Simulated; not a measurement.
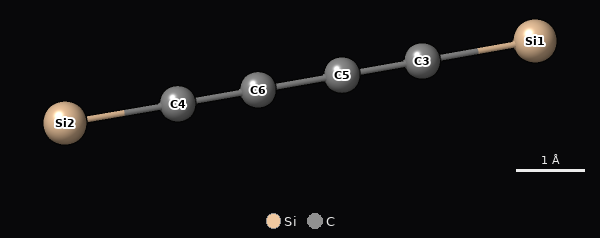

Figure 1. The structure (ball-and-stick view, seen at a tilt; atoms are numbered from 1 in the order of the input).

## C4Si2 (charge +1): single-point calculation

System: C4Si2, charge +1, multiplicity 2.
Method: UKS PBE0-D4/def2-TZVP.

The geometry comes from this level: PBE-D4/def2-SVP.

**The input**
```yaml
crystal:
  periodic: [false, false, false]
  atoms:
    - {symbol: Si, position_ang: [0.460767, -0.594789, -3.645440]}
    - {symbol: Si, position_ang: [-0.466892, 0.588501, 3.645673]}
    - {symbol: C, position_ang: [0.242075, -0.307575, -1.896355]}
    - {symbol: C, position_ang: [-0.239905, 0.309828, 1.896265]}
    - {symbol: C, position_ang: [0.084584, -0.103992, -0.650660]}
    - {symbol: C, position_ang: [-0.080639, 0.108026, 0.650507]}
basis:
  gaussian: {orbitals: def2-TZVP, initial_orbitals: start.molden}
total_charge: 1
magnetization: {spin_polarized: true, initial_magnetization: 1}
hamiltonian: {xc: pbe0, dispersion: d4}
scf: {omitted_lower_state_checks: [starts]}
output: {orbitals: {seedname: orbitals}}
```

Machine: 4 threads of Arm Neoverse V2, 23 GiB of memory available, shared host.

Launch command:
```bash
dft run in.yaml --threads 4 --pin off --events-out ev --progress --plain --max-ram 8704MiB
```

**What the program printed**
```
Functional definition: PBE0
  name "PBE0"
  cite "Adamo & Barone, J. Chem. Phys. 110, 6158 (1999) doi:10.1063/1.478522"
  cite "Perdew, Burke & Ernzerhof, Phys. Rev. Lett. 77, 3865 (1996) doi:10.1103/PhysRevLett.77.3865"
  parent pbe
  parameter a = 0.25
  parameter kappa = 0.804
  parameter beta = 0.06672455060314922
  exchange = (1 - a)*pbe_x(kappa = kappa, mu = beta*pi^2/3) + a*exact_x
  correlation = pbe_c(beta = beta)
these checks for a lower state are left out or cut short: starts
1256 factors; their error is unknown
mean field evaluation 1: about -19875.9287 eV, gradient 9.6e1 eV
mean field evaluation 2: about -19879.2947 eV, gradient 3.0e0 eV
mean field evaluation 4: about -19879.4280 eV, gradient 2.9e-1 eV
mean field evaluation 8: about -19879.4284 eV, gradient 8.8e-5 eV
mean field -19879.42844448 eV, -730.5555205740 hartree, gradient 5.3e-6 eV, S^2 0.777139; 0 other end points of the search recorded, 0 dependent functions left out
reference -19879.42847777 eV, -730.5555217974 hartree; 26, 25 occupied and 172, 173 virtual orbitals, 1256 factors
Total energy: -19879.57996330 eV, -730.5610887879 hartree
Checks for a lower state left out: starts
```

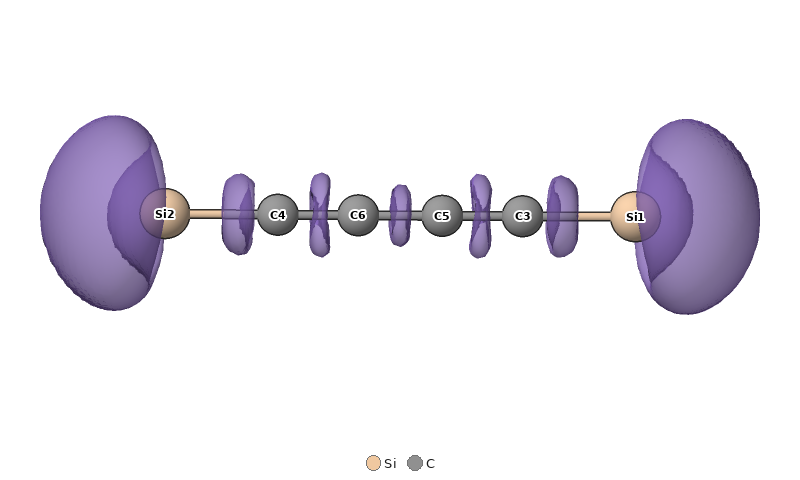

Figure 2. Isosurface of the ELF at 0.85 (purple), seen from the side. Core shells and regions of very low density are left out. Profiles from the grid: C–C (1.27 Å): the ELF peaks at about 0.90 between the atoms; a double or triple bond.

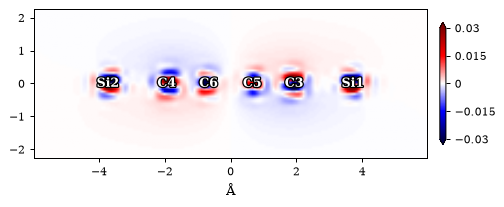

Figure 3. The HOMO (β) on a plane that holds the molecular axis (values in Å⁻³ᐟ²; the overall sign is arbitrary). Its weight (Hirshfeld) is mainly on C3 (30 %), C4 (30 %), C5 (15 %) and C6 (15 %); it vanishes on the molecular axis (π type); it is gerade (even under inversion). Its energy is −12.47 eV.

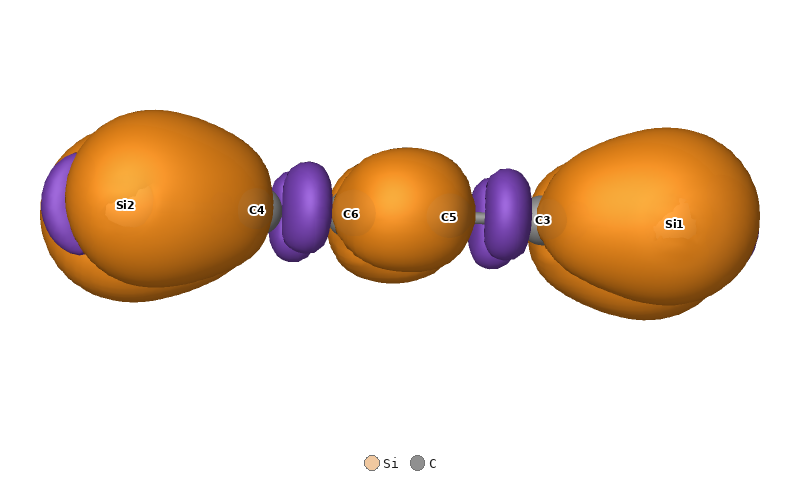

Figure 4. Isosurfaces of the spin density (α minus β) at +0.01 (orange) and −0.01 e/Å³ (purple), seen from the side. The unpaired spin (1 electron) lies mostly on Si1 (about 0.4), Si2 (about 0.4), C3 (about 0.1) and C4 (about 0.1), in electrons by Hirshfeld's partition.

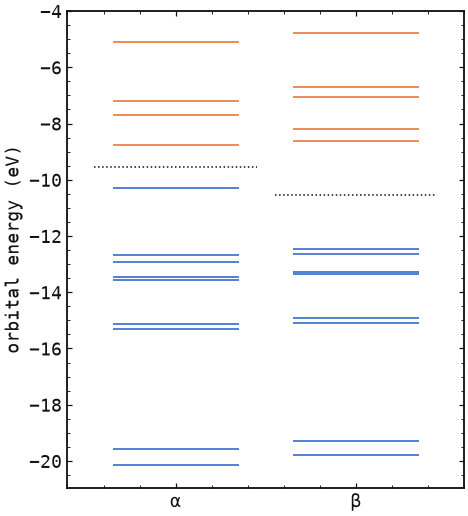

Figure 5. Orbital energies near the frontier for α and β spins; the dotted line parts filled from empty levels, and levels within 0.02 eV of each other stand side by side. α: highest filled −10.30 eV, lowest empty −8.77 eV, 1.53 eV apart; β: highest filled −12.47 eV, lowest empty −8.61 eV, 3.86 eV apart.

**Results in brief**

- outcome: converged
- total energy: −19879.5800 eV
- mean-field energy: −19879.4285 eV
- dispersion energy: −0.1515 eV
- ⟨S²⟩: 0.777
- SCF solution under orbital rotations: stable
- HOMO (either spin): −10.30 eV
- LUMO (either spin): −8.77 eV
- wall time: 18 s (CPU time 70 s)
- peak memory: 0.82 GiB
